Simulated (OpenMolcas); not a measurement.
Multiconfigurational calculation for Mn⁴⁺

- system: Mn⁴⁺, among 5 point charges of −2.5 e at 1.76 Å, square pyramid (C4v), axial distortion 0.98, whose field is part of the energies.
- method: state-averaged CASSCF, active space 3 electrons in the shell 3d, basis ANO-RCC-VTZP, DKH2 scalar Hamiltonian, spin-orbit coupling by RASSI with atomic mean-field integrals (OpenMolcas)

**Results in brief**

- outcome: converged
- energy of the lowest spin-free term: −1168.72164 hartree
- energy of the lowest spin-orbit level: −1168.72277 hartree
- largest spread among components of a term: 0.0 cm⁻¹
- hardware: 1 CPU thread, shared host
- wall time: 13 s

**Notes**

Without dynamic correlation the splittings between terms come out too large, often by 20 to 50 %. Limits: point charges lack covalency, field too small at true ligand charges.

**Input file**
```
&GATEWAY
Coord
1

Mn 0.0 0.0 0.0
Basis=ANO-RCC-VTZP
Group=NoSym
NoMove
AngMom=0.0 0.0 0.0
AMFI
XField
5 Angstrom 0
1.760000 0.000000 0.000000 -2.500000
0.000000 1.760000 0.000000 -2.500000
-1.760000 0.000000 0.000000 -2.500000
0.000000 -1.760000 0.000000 -2.500000
0.000000 0.000000 1.724800 -2.500000
&SEWARD
&RASSCF
FileOrb=start.orb
Symmetry=1
Spin=4
nActEl=3 0 0
Inactive=9
Ras2=5
CIRoot=10 10 1
SDav=10
CIMx=300
Iter=120 100
PrWF=0.3
OrbListing=Nothing
MaxOrb=0
>>> COPY $Project.JobIph JOB001
&RASSCF
FileOrb=start.orb
Symmetry=1
Spin=2
nActEl=3 0 0
Inactive=9
Ras2=5
CIRoot=40 40 1
SDav=40
CIMx=300
Iter=120 100
PrWF=0.3
OrbListing=Nothing
MaxOrb=0
>>> COPY $Project.JobIph JOB002
&RASSI
NrOfJobIphs=2 10 40
1 2 3 4 5 6 7 8 9 10
1 2 3 4 5 6 7 8 9 10 11 12 13 14 15 16 17 18 19 20 21 22 23 24 25 26 27
28 29 30 31 32 33 34 35 36 37 38 39 40
IphNames
JOB001
JOB002
EJob
SpinOrbit
DIPRint=1.0
SOCoupling=1000.0
Subsets=2
Property=9
'ANGMOM' 1 'ANGMOM' 2 'ANGMOM' 3 'MLTPL  1' 1 'MLTPL  1' 2 'MLTPL  1' 3
'AMFI' 1 'AMFI' 2 'AMFI' 3
SOProperty=3
'ANGMOM' 1 'ANGMOM' 2 'ANGMOM' 3
```

The file start.orb holds starting orbitals from an earlier step. A driver script formed the levels outside the program, from RASSI's spin-orbit matrix and the active-space energies, averaged over the components of each term or state.

Launched with:
```bash
OMP_NUM_THREADS=1 MOLCAS_MEM=1689 MOLCAS_PROJECT=a pymolcas a.inp > a.log  # once for each step of the input, in one work folder
```

**Log (extracts)**
```
--- SEWARD ---
Basis set label: MN.ANO-RCC...6S5P3D2F1G.

      Electronic valence basis set:
      ------------------
      Associated Effective Charge  25.000000 au
      Associated Actual Charge     25.000000 au
      Nuclear Model: Point charge

      Shell  nPrim  nBasis  Cartesian Spherical Contaminant
         s      21       6        X
         p      15       5        X
         d      10       3                 X
         f       6       2                 X
         g       4       1                 X
                  Relativistic Douglas-Kroll-Hess integrals:
                    - DKH order of Hamiltonian: 2
                    - DKH order of Properties : 0
                  Atomic mean-field integrals
--- RASSCF ---
Wave function specifications:
      -----------------------------

      Number of closed shell electrons          18
      Number of electrons in active shells       3
      Max number of holes in RAS1 space          0
      Max nr of electrons in RAS3 space          0
      Number of inactive orbitals                9
      Number of active orbitals                  5
      Number of secondary orbitals              45
      Spin quantum number                      1.5
      State symmetry                             1
Orbital specifications:
      -----------------------

      Symmetry species                           1
                                                 a
      Frozen orbitals                            0
      Inactive orbitals                          9
      Active orbitals                            5
      RAS1 orbitals                              0
      RAS2 orbitals                              5
      RAS3 orbitals                              0
      Secondary orbitals                        45
      Deleted orbitals                           0
      Number of basis functions                 59
      Number of CSFs                            10
      Number of root(s) required                10
      Iter CI   SX   CI       RASSCF       Energy    max ROT     max BLB   max BLB  Level Ln srch  Step   QN
          iter iter root      energy       change     param      element    value   shift minimum  type update
 Nr of preliminary CI iterations:   1
      Total energies have been shifted. Add                -1000.00 au
        1   1   14    0  -168.22554872    0.00E+00   2.40E-01*   8  22 1 -6.07E-01*  0.08   0.00    SX    NO
        2   1   18    0  -168.64981546   -4.24E-01*  8.38E-02    9  23 1  2.11E-01*  0.35   0.00    SX    NO
        3   1   17    0  -168.67138806   -2.16E-02* -1.01E-01*   8  22 1 -5.05E-02*  0.26   0.00    SX    NO
        4   1   16    0  -168.67118055    2.08E-04*  2.34E-01*   9  23 1  2.31E-02*  0.29   0.00    SX    NO
        5   1   16    0  -168.66004725    1.11E-02*  8.34E-02   12  16 1  3.37E-02*  0.24   0.30    LS   YES
        6   1   15    0  -168.67042395   -1.04E-02*  1.21E-01*  12  16 1  1.77E-02*  0.27   1.95    QN   YES
        7   1   15    0  -168.67327128   -2.85E-03* -5.04E-02   12  16 1 -7.08E-03*  0.28   0.70    QN   YES
        8   1   15    0  -168.67383841   -5.67E-04*  1.09E-02   12  16 1  2.95E-03*  0.28   0.70    QN   YES
        9   1   14    0  -168.67395620   -1.18E-04*  4.73E-03   12  16 1  8.15E-04*  0.28   1.36    QN   YES
       10   1   12    0  -168.67396513   -8.93E-06*  7.62E-04   12  16 1 -1.64E-04*  0.28   0.87    QN   YES
       11   1   10    0  -168.67396536   -2.23E-07*  3.48E-05    9  23 1  4.83E-05   0.28   0.96    QN   YES
       12   1    9    0  -168.67396536   -2.51E-09   2.06E-05   12  29 1  6.01E-06   0.28   0.88    QN   YES
      Convergence after 12 iterations
       13   1    9    0  -168.67396536   -2.39E-10   2.06E-05    9  12 1  1.71E-06   0.28   0.88    QN   YES
      Natural orbitals and occupation numbers for root  1
      sym 1:   1.000000   1.000000  -0.000000   1.000000  -0.000000
      Natural orbitals and occupation numbers for root  2
      sym 1:   0.906388   0.906388   1.000000   0.093612   0.093612
      Natural orbitals and occupation numbers for root  3
      sym 1:   0.093612   0.093612   1.000000   0.906388   0.906388
::    RASSCF root number  1 Total energy:  -1168.72164278
::    RASSCF root number  2 Total energy:  -1168.71664105
::    RASSCF root number  3 Total energy:  -1168.71664105
::    RASSCF root number  4 Total energy:  -1168.70336307
::    RASSCF root number  5 Total energy:  -1168.69627530
::    RASSCF root number  6 Total energy:  -1168.69023317
::    RASSCF root number  7 Total energy:  -1168.69023317
::    RASSCF root number  8 Total energy:  -1168.62426221
::    RASSCF root number  9 Total energy:  -1168.59018090
::    RASSCF root number 10 Total energy:  -1168.59018090
--- RASSCF ---
Wave function specifications:
      -----------------------------

      Number of closed shell electrons          18
      Number of electrons in active shells       3
      Max number of holes in RAS1 space          0
      Max nr of electrons in RAS3 space          0
      Number of inactive orbitals                9
      Number of active orbitals                  5
      Number of secondary orbitals              45
      Spin quantum number                      0.5
      State symmetry                             1
Orbital specifications:
      -----------------------

      Symmetry species                           1
                                                 a
      Frozen orbitals                            0
      Inactive orbitals                          9
      Active orbitals                            5
      RAS1 orbitals                              0
      RAS2 orbitals                              5
      RAS3 orbitals                              0
      Secondary orbitals                        45
      Deleted orbitals                           0
      Number of basis functions                 59
      Number of CSFs                            40
      Number of root(s) required                40
      Iter CI   SX   CI       RASSCF       Energy    max ROT     max BLB   max BLB  Level Ln srch  Step   QN
          iter iter root      energy       change     param      element    value   shift minimum  type update
 Nr of preliminary CI iterations:   1
      Total energies have been shifted. Add                -1000.00 au
        1   1   20    0  -168.54259265    0.00E+00   4.78E-02   13  30 1 -1.06E-02*  0.26   0.00    SX    NO
        2   1   20    0  -168.54253593    5.67E-05*  1.22E-01*   7  23 1 -1.88E-02*  0.24   0.00    SX    NO
        3   1   23    0  -168.53907065    3.47E-03*  2.73E-01*  12  16 1 -1.37E-02*  0.25   0.00    SX    NO
        4   1   18    0  -168.51215146    2.69E-02*  2.90E-01*   7  23 1 -5.87E-02*  0.15   0.00    SX    NO
        5   1   21    0  -168.53622215   -2.41E-02*  1.12E-01*   7  23 1  6.27E-02*  0.27   0.67    QN   YES
        6   1   20    0  -168.54249598   -6.27E-03*  2.43E-02    7  23 1  2.94E-02*  0.25   0.92    QN   YES
        7   1   19    0  -168.54354305   -1.05E-03*  8.40E-03    8  22 1 -4.37E-03*  0.25   1.01    QN   YES
        8   1   13    0  -168.54363591   -9.29E-05* -1.90E-03   12  34 1 -5.09E-04*  0.25   0.98    QN   YES
        9   1   12    0  -168.54363856   -2.65E-06*  4.59E-04   12  26 1 -1.47E-04*  0.25   0.82    QN   YES
       10   1   11    0  -168.54363879   -2.32E-07* -7.39E-05   12  34 1  1.72E-05   0.25   1.00    QN   YES
       11   1    9    0  -168.54363879   -2.36E-09  -5.44E-05    8  22 1  6.74E-06   0.25   0.79    QN   YES
      Convergence after 11 iterations
       12   1    9    0  -168.54363879    3.36E-10  -5.44E-05   11  16 1  7.67E-06   0.25   0.79    QN   YES
      Natural orbitals and occupation numbers for root  1
      sym 1:   0.908486   0.116281   0.386511   0.680228   0.908494
      Natural orbitals and occupation numbers for root  2
      sym 1:   1.071661   0.156137   0.523199   0.341568   0.907435
      Natural orbitals and occupation numbers for root  3
      sym 1:   1.071668   0.156137   0.341564   0.523196   0.907434
::    RASSCF root number  1 Total energy:  -1168.62780376
::    RASSCF root number  2 Total energy:  -1168.62675484
::    RASSCF root number  3 Total energy:  -1168.62675480
::    RASSCF root number  4 Total energy:  -1168.62019956
::    RASSCF root number  5 Total energy:  -1168.61922481
::    RASSCF root number  6 Total energy:  -1168.61887125
::    RASSCF root number  7 Total energy:  -1168.61887123
::    RASSCF root number  8 Total energy:  -1168.61880718
::    RASSCF root number  9 Total energy:  -1168.61082647
::    RASSCF root number 10 Total energy:  -1168.61023313
::    RASSCF root number 11 Total energy:  -1168.60778995
::    RASSCF root number 12 Total energy:  -1168.60778993
::    RASSCF root number 13 Total energy:  -1168.60714374
::    RASSCF root number 14 Total energy:  -1168.60037479
::    RASSCF root number 15 Total energy:  -1168.59791012
::    RASSCF root number 16 Total energy:  -1168.59791010
::    RASSCF root number 17 Total energy:  -1168.57980209
::    RASSCF root number 18 Total energy:  -1168.57955271
::    RASSCF root number 19 Total energy:  -1168.57483588
::    RASSCF root number 20 Total energy:  -1168.57483587
::    RASSCF root number 21 Total energy:  -1168.57358553
::    RASSCF root number 22 Total energy:  -1168.56782424
::    RASSCF root number 23 Total energy:  -1168.56182531
::    RASSCF root number 24 Total energy:  -1168.56182531
::    RASSCF root number 25 Total energy:  -1168.55204149
::    RASSCF root number 26 Total energy:  -1168.53745404
::    RASSCF root number 27 Total energy:  -1168.53745404
::    RASSCF root number 28 Total energy:  -1168.53486615
::    RASSCF root number 29 Total energy:  -1168.49789576
::    RASSCF root number 30 Total energy:  -1168.49007451
--- RASSI ---
SPIN-FREE ENERGIES:
  (Shifted by EMIN (a.u.) =      -1168.7216427847)

 SF State       Relative EMIN(au)   Rel lowest level(eV)    D:o, cm**(-1)      L_eff

     1             0.0000000000        0.0000000000              0.0000         3.0
     2             0.0050017359        0.1361041685           1097.7542         3.0
     3             0.0050017359        0.1361041685           1097.7542         3.0
     4             0.0182797173        0.4974164481           4011.9342         2.6
     5             0.0253674833        0.6902843871           5567.5191         3.0
     6             0.0314096148        0.8546991609           6893.6136         3.0
     7             0.0314096148        0.8546991609           6893.6136         3.0
    11             0.0938390285        2.5534900493          20595.2862         4.0
    12             0.0948879490        2.5820326292          20825.4976         3.8
    13             0.0948879808        2.5820334956          20825.5046         3.8
     8             0.0973805708        2.6498603261          21372.5649         1.7
    14             0.1014432231        2.7604107265          22264.2140         4.0
    15             0.1024179716        2.7869349843          22478.1466         4.6
    16             0.1027715365        2.7965559739          22555.7451         4.4
    17             0.1027715530        2.7965564235          22555.7487         4.4
    18             0.1028356024        2.7982992955          22569.8059         4.2
    19             0.1108163171        3.0154656069          24321.3703         4.0
    20             0.1114096529        3.0316110955          24451.5925         4.2
    21             0.1138528328        3.0980934077          24987.8085         4.1
    22             0.1138528499        3.0980938727          24987.8123         4.1
    23             0.1144990489        3.1156778451          25129.6366         3.8
    24             0.1212679937        3.2998702151          26615.2482         3.9
    25             0.1237326652        3.3669373451          27156.1811         2.6
    26             0.1237326827        3.3669378203          27156.1849         2.6
    10             0.1314618880        3.5772602108          28852.5494         1.1
     9             0.1314618880        3.5772602108          28852.5494         1.1
    27             0.1418406912        3.8596818349          31130.4334         3.5
    28             0.1420900714        3.8664678142          31185.1660         3.4
    29             0.1468069074        3.9948194604          32220.3919         4.4
    30             0.1468069138        3.9948196347          32220.3933         4.4
    31             0.1480572585        4.0288432468          32494.8122         1.7
    32             0.1538185461        4.1856158687          33759.2687         3.8
    33             0.1598174738        4.3488550080          35075.8811         3.5
    34             0.1598174786        4.3488551384          35075.8822         3.5
    35             0.1696012974        4.6150864105          37223.1822         4.8
    36             0.1841887399        5.0120309449          40424.7558         4.3
    37             0.1841887475        5.0120311507          40424.7575         4.3
    38             0.1867766364        5.0824511957          40992.7334         3.6
    39             0.2237470236        6.0884666800          49106.7955         3.0
    40             0.2315682713        6.3012936720          50823.3610         3.0
Eigenvalues of complex Hamiltonian:
   -----------------------------------
  (Shifted by EMIN (a.u.) =      -1168.7216427847)

 SO State       Relative EMIN(au)   Rel lowest level(eV)    D:o, cm**(-1)     J-value

     1            -0.0011272614        0.0000000000              0.0000         1.9
     2            -0.0011272614        0.0000000000              0.0000         1.9
     3            -0.0005656269        0.0152828529            123.2645         2.3
     4            -0.0005656269        0.0152828529            123.2645         2.3
     5             0.0031313152        0.1158817717            934.6495         2.2
     6             0.0031313152        0.1158817717            934.6495         2.2
     7             0.0048477157        0.1625874108           1311.3559         3.0
     8             0.0048477157        0.1625874108           1311.3559         3.0
     9             0.0058420663        0.1896450691           1529.5906         2.6
    10             0.0058420663        0.1896450691           1529.5906         2.6
    11             0.0067682549        0.2148479433           1732.8655         2.0
    12             0.0067682549        0.2148479433           1732.8655         2.0
    13             0.0179759470        0.5198247813           4192.6696         2.9
    14             0.0179759470        0.5198247813           4192.6696         2.9
    15             0.0180411788        0.5215998305           4206.9864         2.7
    16             0.0180411788        0.5215998305           4206.9864         2.7
    17             0.0245516636        0.6987591472           5635.8726         2.3
    18             0.0245516636        0.6987591472           5635.8726         2.3
    19             0.0251203014        0.7142325696           5760.6742         2.3
    20             0.0251203014        0.7142325696           5760.6742         2.3
    21             0.0314556059        0.8866249875           7151.1128         2.8
    22             0.0314556059        0.8866249875           7151.1128         2.8
    23             0.0315654942        0.8896152012           7175.2305         3.0
    24             0.0315654942        0.8896152012           7175.2305         3.0
    25             0.0319122720        0.8990515039           7251.3394         3.5
    26             0.0319122720        0.8990515039           7251.3394         3.5
    27             0.0322590298        0.9084872657           7327.4440         3.6
    28             0.0322590298        0.9084872657           7327.4440         3.6
    29             0.0928283032        2.5566611585          20620.8629         3.4
    30             0.0928283032        2.5566611585          20620.8629         3.4
    31             0.0942226595        2.5946035275          20926.8888         3.6
    32             0.0942226595        2.5946035275          20926.8888         3.6
    33             0.0954410895        2.6277586969          21194.3032         4.1
    34             0.0954410895        2.6277586969          21194.3032         4.1
    35             0.0970773657        2.6722840407          21553.4243         2.0
    36             0.0970773657        2.6722840407          21553.4243         2.0
    37             0.0972077407        2.6758317232          21582.0383         2.3
    38             0.0972077407        2.6758317232          21582.0383         2.3
    39             0.1003058683        2.7601360719          22261.9988         3.8
    40             0.1003058683        2.7601360719          22261.9988         3.8
    41             0.1022228059        2.8122986011          22682.7179         3.2
Weights of the five most important spin-orbit-free states for each spin-orbit state.

 SO State  Total energy (au)           Spin-free states, spin, and weights
 -------------------------------------------------------------------------------------------------------
    1        -0.001127       1 1.5  0.8144    3 1.5  0.0920    2 1.5  0.0920    5 1.5  0.0006   28 0.5  0.0003
    2        -0.001127       1 1.5  0.8144    3 1.5  0.0920    2 1.5  0.0920    5 1.5  0.0006   28 0.5  0.0003
    3        -0.000566       1 1.5  0.9430    3 1.5  0.0250    2 1.5  0.0250    5 1.5  0.0055    7 1.5  0.0004
    4        -0.000566       1 1.5  0.9430    2 1.5  0.0250    3 1.5  0.0250    5 1.5  0.0055    7 1.5  0.0004
    5         0.003131       3 1.5  0.4712    2 1.5  0.4712    1 1.5  0.0529    7 1.5  0.0018    6 1.5  0.0018
    6         0.003131       3 1.5  0.4712    2 1.5  0.4712    1 1.5  0.0529    7 1.5  0.0018    6 1.5  0.0018
    7         0.004848       3 1.5  0.4323    2 1.5  0.4323    1 1.5  0.1304    4 1.5  0.0027    7 1.5  0.0006
    8         0.004848       3 1.5  0.4323    2 1.5  0.4323    1 1.5  0.1304    4 1.5  0.0027    7 1.5  0.0006
    9         0.005842       2 1.5  0.4707    3 1.5  0.4707    1 1.5  0.0492    4 1.5  0.0071    5 1.5  0.0011
   10         0.005842       2 1.5  0.4707    3 1.5  0.4707    1 1.5  0.0492    4 1.5  0.0071    5 1.5  0.0011
   11         0.006768       2 1.5  0.4941    3 1.5  0.4941    4 1.5  0.0054    6 1.5  0.0026    7 1.5  0.0026
   12         0.006768       2 1.5  0.4941    3 1.5  0.4941    4 1.5  0.0054    6 1.5  0.0026    7 1.5  0.0026
```

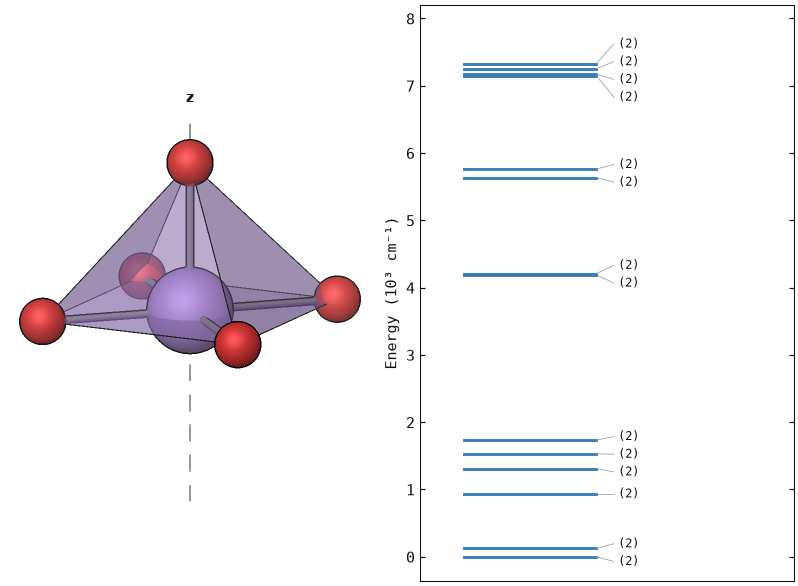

*Mn⁴⁺ (3d³) among 5 point charges of −2.5 e at 1.76 Å, arranged as: square pyramid (C4v), axial distortion 0.98, with its levels. Labels give the representation in O, Td, D4 or D3 as the site allows (double group for half-integer spin) where it could be assigned and, in brackets, the degeneracy; spin-free states, where drawn, share the zero of the spin-orbit levels.*

The ground level is a Kramers doublet, 100 % from states of spin multiplicity 4. Its principal g values are 1.78, 2.57 and 2.57. The next level lies at 123 cm⁻¹.
